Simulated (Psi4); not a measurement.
# C2H2F2 (vinylidene fluoride) at CAM-B3LYP/aug-cc-pVDZ

Aim: the vertical ionisation energy of C2H2F2 (vinylidene fluoride) at CAM-B3LYP/aug-cc-pVDZ, from 2 runs. 

The results are computed with Psi4 1.11.

2 further runs of the same task are left out: 1 that didn't finish, 1 set aside as unsound or not needed.

**Experimental background.**

NIST CCCBDB quotes, for the gas: dipole moment 1.38 D.

How close the calculation comes is told below.

## 1. The molecule

The species is C2H2F2 (6 atoms), meant as a singlet with charge 0. As SMILES, `C=C(F)F`. The coordinates come from a PBE0-D4/def2-TZVP relaxation.

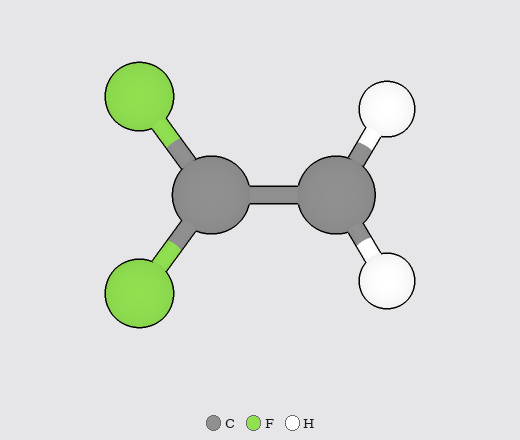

The structure, seen from a chosen angle (carbon grey, fluorine green, hydrogen white).

## 2. The energy at CAM-B3LYP/aug-cc-pVDZ

Input file calc.dat:

```
memory 1.6 GB

molecule mol {
  0 1
  C     -0.115900     0.471000    -0.544400
  C      0.105000    -0.394600     0.420100
  F     -0.454900    -0.363600     1.607600
  F      0.919200    -1.422100     0.343000
  H      0.394200     0.360600    -1.488400
  H     -0.805600     1.284800    -0.384200
  units angstrom
  symmetry c1
}

set {
  puream               true
  e_convergence        1e-09
  d_convergence        1e-08
  scf_type             pk
  dft_radial_points    99
  dft_spherical_points 590
}

energy_value, wavefunction = energy("cam-b3lyp/aug-cc-pVDZ", return_wfn=True)
```

The run is started by

```
psi4 calc.dat calc.out -n 1
```

calc.out:

```text
[...]
  Running in c1 symmetry.
[...]
  Nuclear repulsion =  118.253191627133290
[...]
  Multiplicity = 1
[...]
  Nalpha       = 16
  Nbeta        = 16
[...]
    Number of basis functions: 110
[...]
   @RKS iter   1:  -276.81514160246996   -2.90283e-01   5.85310e-03 ADIIS/DIIS
[...]
   @RKS iter  10:  -277.01374129775269   -7.59997e-11   7.64099e-09 DIIS
[...]
    Orbital Energies [Eh]
    ---------------------
    Doubly Occupied:
       1A    -24.833687     2A    -24.833684     3A    -10.443777
       4A    -10.274201     5A     -1.394640     6A     -1.330532
       7A     -0.879343     8A     -0.734112     9A     -0.670994
      10A     -0.615843    11A     -0.609349    12A     -0.534325
      13A     -0.528033    14A     -0.516655    15A     -0.491540
      16A     -0.338576
[...]
  @RKS Final Energy:  -277.01374129775269
   => Energetics <=
    Nuclear Repulsion Energy =            118.2531916271332904
    One-Electron Energy =                -616.0560493245891394
    Two-Electron Energy =                 244.7143302658705579
    DFT Exchange-Correlation Energy =     -23.9252138661673897
    Empirical Dispersion Energy =           0.0000000000000000
    VV10 Nonlocal Energy =                  0.0000000000000000
    Total Energy =                       -277.0137412977526878
[...]
 Multipole Moments:
 ------------------------------------------------------------------------------------
     Multipole            Electronic (a.u.)      Nuclear  (a.u.)        Total (a.u.)
 ------------------------------------------------------------------------------------
 L = 1.  Multiply by 2.5417464519 to convert [e a0] to [Debye]
 Dipole X            :          0.7351363           -0.8221528           -0.0870164
 Dipole Y            :         -2.8804172            3.2212958            0.3408786
 Dipole Z            :          3.2095626           -3.5894198           -0.3798571
 Magnitude           :                                                    0.5177466
[...]
```

Wall time 41 s (1 thread of Intel Xeon Platinum 8259CL at 2.50GHz (Skylake/Cascade Lake), shared host); peak memory 0.69 GiB.

## 3. The doublet cation: energy and forces at UCAM-B3LYP/aug-cc-pVDZ

Input file job.json:

```json
{
 "schema_name": "qcschema_input",
 "schema_version": 1,
 "molecule": {
  "schema_name": "qcschema_molecule",
  "schema_version": 2,
  "symbols": ["C", "C", "F", "F", "H", "H"],
  "geometry": [-0.21901926, 0.890061, -1.0287669, 0.19842124, -0.74568593, 0.79387394, -0.85963641, -0.68710442, 3.03792372, 1.73703625, -2.68737952, 0.64817606, 0.74493004, 0.68143524, -2.81266836, -1.52236337, 2.42792012, -0.72603278],
  "molecular_charge": 1,
  "molecular_multiplicity": 2,
  "fix_symmetry": "c1",
  "fix_com": true,
  "fix_orientation": true
 },
 "driver": "gradient",
 "model": {
  "method": "cam-b3lyp",
  "basis": "aug-cc-pVDZ"
 },
 "keywords": {
  "reference": "uks",
  "puream": true,
  "e_convergence": 1e-09,
  "d_convergence": 1e-08,
  "scf_type": "pk",
  "dft_radial_points": 99,
  "dft_spherical_points": 590,
  "maxiter": 100
 }
}
```

The run is started by

```
psi4 --qcschema job.json -n 1 --memory 1600MB
```

stdout, shortened:

```text
[...]
  Running in c1 symmetry.
[...]
  Nuclear repulsion =  118.253191779495253
[...]
  Multiplicity = 2
[...]
  Nalpha       = 16
  Nbeta        = 15
[...]
    Number of basis functions: 110
[...]
   @UKS iter   1:  -276.54954033052957   -2.46819e-02   3.66979e-03 ADIIS/DIIS
[...]
   @UKS iter  13:  -276.62685203774294   -3.35376e-12   3.34385e-09 DIIS
[...]
   @S^2 Observed:                7.522850018E-01
[...]
  @UKS Final Energy:  -276.62685203774294
   => Energetics <=
    Nuclear Repulsion Energy =            118.2531917794952534
    One-Electron Energy =                -606.5193398970618546
    Two-Electron Energy =                 235.3334698977399455
    DFT Exchange-Correlation Energy =     -23.6941738179162904
    Empirical Dispersion Energy =           0.0000000000000000
    VV10 Nonlocal Energy =                  0.0000000000000000
    Total Energy =                       -276.6268520377429354
[...]
 Multipole Moments:
 ------------------------------------------------------------------------------------
     Multipole            Electronic (a.u.)      Nuclear  (a.u.)        Total (a.u.)
 ------------------------------------------------------------------------------------
 L = 1.  Multiply by 2.5417464519 to convert [e a0] to [Debye]
 Dipole X            :         -7.0605972            6.9955771           -0.0650201
 Dipole Y            :         26.6812374          -26.3947497            0.2864877
 Dipole Z            :        -28.5830693           28.2268391           -0.3562302
 Magnitude           :                                                    0.4617389
[...]
  -Total Gradient:
     Atom            X                  Y                   Z
    ------   -----------------  -----------------  -----------------
       1        0.014131612934    -0.055308050802     0.061606039986
       2       -0.027144081704     0.106357973646    -0.118515112906
       3       -0.013011973938    -0.007499508727     0.041401660055
       4        0.024148079977    -0.036128806213     0.007209282028
       5       -0.004758662212     0.000675800078     0.009394978180
       6        0.006633277316    -0.008090371262    -0.001104795305
[...]
```

The result, in JSON:

```text
{
 "driver": "gradient",
 "model": {
  "method": "cam-b3lyp",
  "basis": "aug-cc-pVDZ"
 },
 "success": true,
 "return_result": [0.014131612933562219, -0.05530805080166741, 0.06160603998593486, -0.02714408170413728, 0.10635797364616767, -0.11851511290588444, -0.013011973938361898, -0.007499508726564519, 0.04140166005465623, 0.02414807997713289, -0.03612880621344139, 0.007209282028310657, -0.0047586622123380745, 0.0006758000775230425, 0.009394978179963043, 0.006633277315658395, -0.00809037126183762, -0.001104795304808233],
 "properties": {
  "calcinfo_nbasis": 110,
  "calcinfo_nmo": 110,
  "calcinfo_nalpha": 16,
  "calcinfo_nbeta": 15,
  "calcinfo_natom": 6,
  "nuclear_repulsion_energy": 118.25319177949525,
  "return_energy": -276.62685203774294,
  "return_gradient": [0.014131612933562219, -0.05530805080166741, 0.06160603998593486, -0.02714408170413728, 0.10635797364616767, -0.11851511290588444, -0.013011973938361898, -0.007499508726564519, 0.04140166005465623, 0.02414807997713289, -0.03612880621344139, 0.007209282028310657, -0.0047586622123380745, 0.0006758000775230425, 0.009394978179963043, 0.006633277315658395, -0.00809037126183762, -0.001104795304808233],
  "scf_one_electron_energy": -606.5193398970619,
  "scf_two_electron_energy": 235.33346989773995,
  "scf_xc_energy": -23.69417381791629,
  "scf_dipole_moment": [-0.06502006542710603, 0.2864877052870085, -0.3562302125591046],
  "scf_total_energy": -276.62685203774294,
  "scf_total_gradient": [0.014131612933562219, -0.05530805080166741, 0.06160603998593486, -0.02714408170413728, 0.10635797364616767, -0.11851511290588444, -0.013011973938361898, -0.007499508726564519, 0.04140166005465623, 0.02414807997713289, -0.03612880621344139, 0.007209282028310657, -0.0047586622123380745, 0.0006758000775230425, 0.009394978179963043, 0.006633277315658395, -0.00809037126183762, -0.001104795304808233],
  "scf_iterations": 13
 }
}
```

Run time: 2 min. Hardware: 1 thread of Intel Xeon Platinum 8259CL at 2.50GHz (Skylake/Cascade Lake), shared host; peak memory 0.69 GiB.

## 4. What came out

At CAM-B3LYP/aug-cc-pVDZ:

| quantity | value |
| --- | --- |
| singlet C2H2F2: total energy | -277.01374 Eh |
| singlet C2H2F2: dipole moment | 1.32 D |
| singlet C2H2F2: HOMO energy | -9.21 eV |
| singlet C2H2F2: LUMO energy | 0.37 eV |
| singlet C2H2F2: HOMO–LUMO gap | 9.58 eV |
| doublet cation: total energy | -276.62685 Eh |
| doublet cation: HOMO energy (highest over α and β) | -18.54 eV |
| doublet cation: LUMO energy (lowest over α and β) | -11.88 eV |
| doublet cation: ⟨S²⟩ | 0.752 |
| doublet cation: largest force on an atom | 8.307 eV/Å |
| vertical ionisation energy (to the doublet cation) | 10.528 eV |

What this shows: Removing an electron at fixed nuclei costs 10.53 eV (243 kcal/mol). −ε(HOMO) before ionisation, 9.21 eV, is 1.31 eV below this ionisation energy. At CAM-B3LYP/aug-cc-pVDZ: Experiment gives 1.38 D for the dipole moment (NIST CCCBDB), so the computed value is 0.06 D (5 %) too low.
